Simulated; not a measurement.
# Run report: LiY$_{3}$, geometry relaxation (part 1 of 2)

- system: LiY$_{3}$ (P-3m1, 4 atoms in the cell)
- method: DFT PBE, scalar-relativistic, plane waves, PAW, no spin polarisation

The structure was made by a generator, so it may or may not be a known phase.

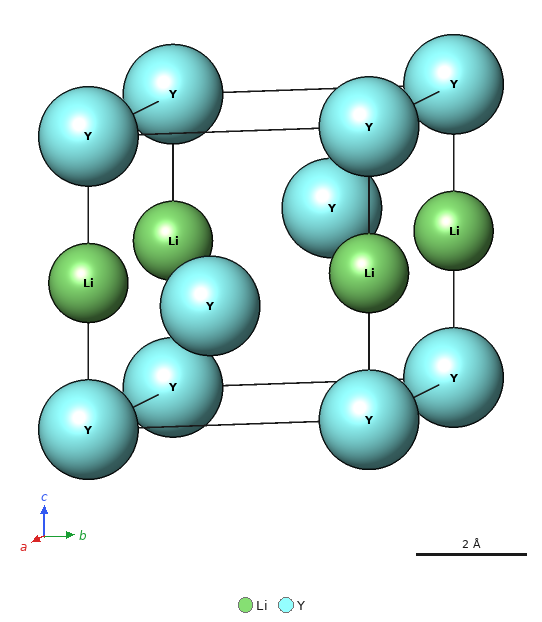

The input geometry (spheres-only view of the cell of the calculation, seen slightly off an axis). An atom can appear more than once, as a periodic image.

Key numbers

- outcome: converged
- space group (tolerance 0.01 Å): P-3m1 (164)
- electrons treated: 36
- free energy: −11748.3625 eV
- Fermi energy: 7.050 eV
- gap on the k-point mesh: none (metallic)
- pressure: −0.01 GPa
- final volume: 128.77 Å³
- largest force (length of the vector) at the end: 0.001 eV/Å
- final cell: a = 5.298 Å, b = 5.298 Å, c = 5.298 Å, α = 90.00°, β = 90.00°, γ = 120.00°
- hardware: 1 thread of Intel Xeon (Sapphire Rapids), 16 GiB of memory available, shared host
- wall time: 1.8 min
- peak memory: 0.69 GiB

The input
```yaml
crystal:
  lattice:
    - [5.2469997947, 0.0, 0.0]
    - [-2.6234998973, 4.5440351159, 0.0]
    - [0.0, 0.0, 5.408264368]
  atoms:
    - { symbol: Li, position: [0.0, 0.0, 0.5] }
    - { symbol: "Y", position: [0.3333333333, 0.6666666667, 0.6372160736] }
    - { symbol: "Y", position: [0.6666666667, 0.3333333333, 0.3627839264] }
    - { symbol: "Y", position: [0.0, 0.0, 0.0] }
basis:
  ecutwfc: 420
kpoints:
  mp_grid: { grid: [12, 12, 10] }
hamiltonian:
  xc: pbe
scf:
  occupations: { method: gaussian, width: 0.1 }
output:
  forces: true
  stress: true
  eigenvalues: true
relax:
  adjacent_minimum: "off"
  f_tol: 0.01
  max_steps: 80
  cell: { stress_tol: 0.05 }
```

Command:
```bash
dft run input.yaml --threads 1 --pin off --max-ram 2560MiB --backend cpu --events-out ev --progress --plain --runs-dir out
```

The program's output
```
Engine: dft, x86_64-unknown-linux-gnu
Pseudopotentials: kind: paw
Pseudopotential: Li, paw, valence charge 3, recommended cutoff 420 eV (normal), Li.paw
Pseudopotential: Y, paw, valence charge 11, recommended cutoff 420 eV (normal), Y.paw
Functional definition: PBE
  parameter kappa = 0.804
  parameter beta = 0.06672455060314922
  exchange = pbe_x(kappa = kappa, mu = beta*pi^2/3)
  correlation = pbe_c(beta = beta)
Crystal: 4 atoms, lattice volume = 128.947 Å³
Basis set: ecut = 420 eV, 2509 PW (Γ), exchange–correlation on 72×72×80 points (8 copies of the dense FFT grid, shifted against one another)
Bands: 22, of which v1, the nominal top of the filled ones, is band 18 counted from 1 (17 counted from 0)
Symmetry: 12 space group operations
Space group: P-3m1 (ITA 164), of the structure as read, at distance tolerance 5.1e-5 Å
k-points: 162 of 1440
Non-local potential: Li, projectors of the file, l = 0: 3, l = 1: 2, l = 2: 1
Non-local potential: Y, projectors of the file, l = 0: 3, l = 1: 2, l = 2: 2, l = 3: 1
PAW form: soft (Blöchl's): semilocal exchange-correlation on the pseudo side does not see the compensation charge
PAW one-centre angular grid: Li, 110 points (default); XC on 64 Gauss nodes
PAW one-centre angular grid: Y, 590 points (default); XC on 64 Gauss nodes
Initial density: superposition of atomic densities (neutral atoms: chi_scale 0, normalization atom), corrected by the library's trained network
Initial wavefunctions: pseudopotential atomic-orbital guess
Functional: x = pbe(κ = 0.804, μ = 0.2195149727645171), c = pbe(β = 0.06672455060314922)
SCF iter   1: F=—  HF=-11748.356554 eV  |F-HF|=—  |Δ(HF+E_count)|=         —  Δρ=2.69e-3  dr2=1.38e-2  ethr=1.77e-3  ⟨swp⟩=4.6  Hψ=15461  notcnv=0
preconditioner: auto → Kerker (q_TF=auto, 2.206 Å⁻¹)  [metal: Δε(μ)=0.002 eV  Ē_g=1.739 eV  σ=0.100 eV  W_gap=0.01  n_scr=20 (ndim 8)  ℏωp=10.3 eV  f_vac=0.000  D(μ)=8.38/eV (n_scr^D=82)]
SCF iter   2: F=—  HF=-11748.356041 eV  |F-HF|=—  |Δ(HF+E_count)|=   5.13e-4  Δρ=1.59e-3  dr2=3.82e-3  ethr=3.84e-5  ⟨swp⟩=1.3  Hψ=5334  notcnv=0
SCF iter   3: F=—  HF=-11748.356571 eV  |F-HF|=—  |Δ(HF+E_count)|=   5.30e-4  Δρ=4.24e-4  dr2=3.74e-4  ethr=1.06e-5  ⟨swp⟩=2.6  Hψ=5431  notcnv=0
SCF iter   4: F=—  HF=-11748.356600 eV  |F-HF|=—  |Δ(HF+E_count)|=   2.93e-5  Δρ=9.39e-5  dr2=1.53e-5  ethr=1.04e-6  ⟨swp⟩=2.0  Hψ=4276  notcnv=0
SCF iter   5: F=—  HF=-11748.356591 eV  |F-HF|=—  |Δ(HF+E_count)|=   9.24e-6  Δρ=2.40e-5  dr2=1.09e-6  ethr=4.24e-8  ⟨swp⟩=2.0  Hψ=4412  notcnv=0
SCF iter   6: F=-11748.356591 eV  HF=-11748.356591 eV  |F-HF|=1.77e-8  |Δ(HF+E_count)|=   2.06e-7  Δρ=5.77e-6  dr2=8.07e-8  ethr=2.78e-10  ⟨swp⟩=3.5  Hψ=15213  notcnv=0
SCF 1 converged in 6 iterations: F = -11748.356591 eV  dr2 = 8.07e-8
  greatest PAW one-centre occupation: 1.000 electrons in one spin orbital (limit 2), on the Li atom at site 0 (counted from 0), in its partial waves of l = 0
relax step   1: F+E_penalty+E_count = -11748.35659091 eV  Δ(F+E_penalty+E_count) = +0.000e0 eV  max|allowed force component| = 2.716e-2 eV/Å  Δτ_max = 0.0000 Å  P = +0.056 GPa  Ω = 128.947 Å³  (6 SCF iters, dr2 threshold 1.00e-7 eV, accepted)
Crystal: 4 atoms, lattice volume = 129.335 Å³
Basis set: ecut = 420 eV, 2531 PW (Γ), exchange–correlation on 72×72×80 points (8 copies of the dense FFT grid, shifted against one another)
Initial density: handed on by an earlier stage of this run
Initial wavefunctions: those handed on with the density
iter 1 solved again at ethr=3.57e-6 eV; its pass at ethr=3.10e-3 eV (dr2=1.28e-3 eV) is discarded
SCF iter   1: F=—  HF=-11748.360216 eV  |F-HF|=—  |Δ(HF+E_count)|=         —  Δρ=6.11e-4  dr2=1.28e-3  ethr=3.57e-6  ⟨swp⟩=2.0  Hψ=20828  notcnv=0
preconditioner: auto → Kerker (q_TF=auto, 2.205 Å⁻¹)  [metal: Δε(μ)=0.002 eV  Ē_g=1.733 eV  σ=0.100 eV  W_gap=0.01  n_scr=20 (ndim 8)  ℏωp=10.3 eV  f_vac=0.000  D(μ)=8.07/eV (n_scr^D=82)]
SCF iter   2: F=—  HF=-11748.360069 eV  |F-HF|=—  |Δ(HF+E_count)|=   1.48e-4  Δρ=3.01e-4  dr2=1.55e-4  ethr=3.56e-6  ⟨swp⟩=2.0  Hψ=4223  notcnv=0
SCF iter   3: F=—  HF=-11748.360050 eV  |F-HF|=—  |Δ(HF+E_count)|=   1.82e-5  Δρ=1.18e-4  dr2=2.16e-5  ethr=4.29e-7  ⟨swp⟩=2.0  Hψ=4151  notcnv=0
SCF iter   4: F=—  HF=-11748.360053 eV  |F-HF|=—  |Δ(HF+E_count)|=   2.64e-6  Δρ=2.16e-5  dr2=1.19e-6  ethr=6.00e-8  ⟨swp⟩=2.0  Hψ=4340  notcnv=0
SCF iter   5: F=-11748.360053 eV  HF=-11748.360053 eV  |F-HF|=7.92e-9  |Δ(HF+E_count)|=   5.70e-8  Δρ=4.15e-6  dr2=3.43e-8  ethr=7.08e-10  ⟨swp⟩=4.6  Hψ=13306  notcnv=0
SCF 2 converged in 5 iterations: F = -11748.360053 eV  dr2 = 3.43e-8
relax step   2: F+E_penalty+E_count = -11748.36005285 eV  Δ(F+E_penalty+E_count) = -3.462e-3 eV  max|allowed force component| = 1.654e-2 eV/Å  Δτ_max = 0.0161 Å  P = -0.059 GPa  Ω = 129.335 Å³  energy of the carried Pulay correction = -7.715e-6 eV  (5 SCF iters, dr2 threshold 2.55e-7 eV, accepted)
Crystal: 4 atoms, lattice volume = 128.353 Å³
Basis set: ecut = 420 eV, 2543 PW (Γ), exchange–correlation on 72×72×80 points (8 copies of the dense FFT grid, shifted against one another)
iter 1 solved again at ethr=1.47e-5 eV; its pass at ethr=3.10e-3 eV (dr2=5.28e-3 eV) is discarded
SCF iter   1: F=—  HF=-11748.362982 eV  |F-HF|=—  |Δ(HF+E_count)|=         —  Δρ=1.28e-3  dr2=5.30e-3  ethr=1.47e-5  ⟨swp⟩=2.1  Hψ=21419  notcnv=0
preconditioner: auto → Kerker (q_TF=auto, 2.207 Å⁻¹)  [metal: Δε(μ)=0.006 eV  Ē_g=1.749 eV  σ=0.100 eV  W_gap=0.03  n_scr=20 (ndim 8)  ℏωp=10.4 eV  f_vac=0.000  D(μ)=7.35/eV (n_scr^D=70)]
SCF iter   2: F=—  HF=-11748.362382 eV  |F-HF|=—  |Δ(HF+E_count)|=   6.00e-4  Δρ=7.07e-4  dr2=1.23e-3  ethr=1.47e-5  ⟨swp⟩=2.0  Hψ=4006  notcnv=0
SCF iter   3: F=—  HF=-11748.362249 eV  |F-HF|=—  |Δ(HF+E_count)|=   1.33e-4  Δρ=2.13e-4  dr2=1.21e-4  ethr=3.41e-6  ⟨swp⟩=2.0  Hψ=4229  notcnv=0
SCF iter   4: F=—  HF=-11748.362224 eV  |F-HF|=—  |Δ(HF+E_count)|=   2.46e-5  Δρ=4.60e-5  dr2=5.26e-6  ethr=3.36e-7  ⟨swp⟩=2.0  Hψ=4329  notcnv=0
SCF iter   5: F=-11748.362224 eV  HF=-11748.362224 eV  |F-HF|=2.80e-8  |Δ(HF+E_count)|=   4.65e-7  Δρ=9.51e-6  dr2=2.03e-7  ethr=6.35e-10  ⟨swp⟩=3.4  Hψ=15505  notcnv=0
SCF 3 converged in 5 iterations: F = -11748.362224 eV  dr2 = 2.03e-7
relax step   3: F+E_penalty+E_count = -11748.36222384 eV  Δ(F+E_penalty+E_count) = -2.171e-3 eV  max|allowed force component| = 9.226e-3 eV/Å  Δτ_max = 0.0310 Å  P = +0.064 GPa  Ω = 128.353 Å³  energy of the carried Pulay correction = +1.190e-5 eV  (5 SCF iters, dr2 threshold 2.29e-7 eV, accepted)
Crystal: 4 atoms, lattice volume = 128.773 Å³
iter 1 solved again at ethr=2.20e-6 eV; its pass at ethr=3.10e-3 eV (dr2=7.93e-4 eV) is discarded
SCF iter   1: F=—  HF=-11748.362617 eV  |F-HF|=—  |Δ(HF+E_count)|=         —  Δρ=4.05e-4  dr2=6.47e-4  ethr=2.20e-6  ⟨swp⟩=2.2  Hψ=20451  notcnv=0
preconditioner: auto → Kerker (q_TF=auto, 2.206 Å⁻¹)  [metal: Δε(μ)=0.003 eV  Ē_g=1.740 eV  σ=0.100 eV  W_gap=0.02  n_scr=20 (ndim 8)  ℏωp=10.3 eV  f_vac=0.000  D(μ)=7.56/eV (n_scr^D=70)]
SCF iter   2: F=—  HF=-11748.362538 eV  |F-HF|=—  |Δ(HF+E_count)|=   7.84e-5  Δρ=2.10e-4  dr2=1.26e-4  ethr=1.80e-6  ⟨swp⟩=2.0  Hψ=4169  notcnv=0
SCF iter   3: F=—  HF=-11748.362520 eV  |F-HF|=—  |Δ(HF+E_count)|=   1.78e-5  Δρ=7.05e-5  dr2=1.52e-5  ethr=3.49e-7  ⟨swp⟩=2.0  Hψ=4176  notcnv=0
SCF iter   4: F=—  HF=-11748.362504 eV  |F-HF|=—  |Δ(HF+E_count)|=   1.68e-5  Δρ=1.64e-5  dr2=8.40e-7  ethr=4.23e-8  ⟨swp⟩=2.0  Hψ=4329  notcnv=0
SCF iter   5: F=-11748.362504 eV  HF=-11748.362504 eV  |F-HF|=1.41e-8  |Δ(HF+E_count)|=   1.48e-7  Δρ=4.40e-6  dr2=3.92e-8  ethr=1.10e-10  ⟨swp⟩=2.8  Hψ=14816  notcnv=0
SCF 4 converged in 5 iterations: F = -11748.362504 eV  dr2 = 3.92e-8
relax step   4: F+E_penalty+E_count = -11748.36250356 eV  Δ(F+E_penalty+E_count) = -2.797e-4 eV  max|allowed force component| = 5.637e-4 eV/Å  Δτ_max = 0.0096 Å  P = -0.007 GPa  Ω = 128.773 Å³  energy of the carried Pulay correction = +3.478e-6 eV  (5 SCF iters, dr2 threshold 3.95e-8 eV, accepted)
Basis set: ecut = 420 eV, 2543 PW (Γ), exchange–correlation on 72×72×72 points (8 copies of the dense FFT grid, shifted against one another)
Initial wavefunctions: pseudopotential atomic-orbital guess (no wavefunctions were taken with the density)
iter 1 solved again at ethr=7.41e-8 eV; its pass at ethr=3.10e-3 eV (dr2=2.67e-5 eV) is discarded
SCF iter   1: F=—  HF=-11748.362493 eV  |F-HF|=—  |Δ(HF+E_count)|=         —  Δρ=1.73e-5  dr2=5.26e-8  ethr=7.41e-8  ⟨swp⟩=3.7  Hψ=25691  notcnv=0
preconditioner: auto → Kerker (q_TF=auto, 2.206 Å⁻¹)  [metal: Δε(μ)=0.006 eV  Ē_g=1.741 eV  σ=0.100 eV  W_gap=0.04  n_scr=20 (ndim 8)  ℏωp=10.3 eV  f_vac=0.000  D(μ)=7.55/eV (n_scr^D=70)]
SCF iter   2: F=—  HF=-11748.362497 eV  |F-HF|=—  |Δ(HF+E_count)|=   4.18e-6  Δρ=8.93e-6  dr2=2.00e-8  ethr=1.46e-10  ⟨swp⟩=2.0  Hψ=6638  notcnv=0
SCF iter   3: F=—  HF=-11748.362497 eV  |F-HF|=—  |Δ(HF+E_count)|=   4.38e-7  Δρ=9.34e-7  dr2=2.05e-9  ethr=5.56e-11  ⟨swp⟩=2.5  Hψ=6352  notcnv=0
SCF iter   4: F=—  HF=-11748.362497 eV  |F-HF|=—  |Δ(HF+E_count)|=  5.38e-10  Δρ=4.13e-7  dr2=1.73e-10  ethr=5.70e-12  ⟨swp⟩=2.2  Hψ=4300  notcnv=0
SCF iter   5: F=-11748.362497 eV  HF=-11748.362497 eV  |F-HF|=5.46e-12  |Δ(HF+E_count)|=  6.33e-10  Δρ=5.75e-8  dr2=4.84e-12  ethr=1.00e-12  ⟨swp⟩=4.2  Hψ=11275  notcnv=0
SCF 5 converged in 5 iterations: F = -11748.362497 eV  dr2 = 4.84e-12
relax step   5: F+E_penalty+E_count = -11748.36249738 eV  Δ(F+E_penalty+E_count) = +6.178e-6 eV  max|allowed force component| = 5.878e-4 eV/Å  Δτ_max = 0.0000 Å  P = -0.007 GPa  Ω = 128.773 Å³  stress off target by 1.02e-2 GPa  SCF on the basis re-selected at this cell (its energy is not comparable with the rows above)  (5 SCF iters)
```

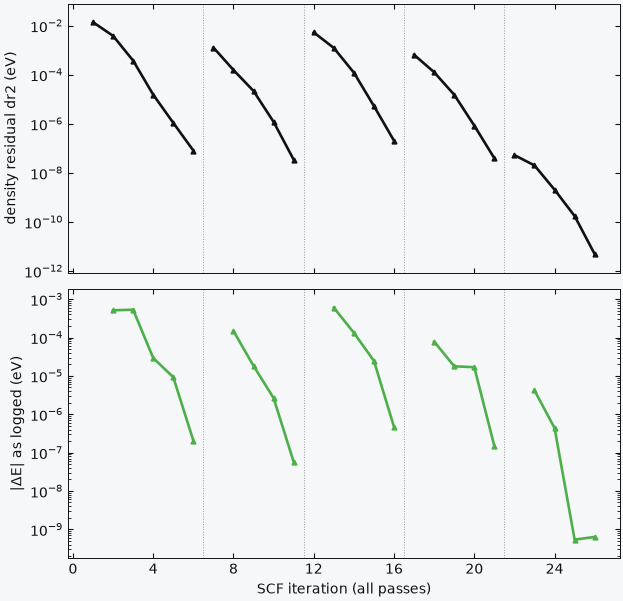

Convergence of the self-consistent field: density residual dr2 and size of the energy change against the SCF iteration. The dotted lines part the SCF passes of the relaxation: geometry steps, rejected trials and re-solves on a re-selected basis. The 5 passes take 5 to 6 iterations each, 26 in all.
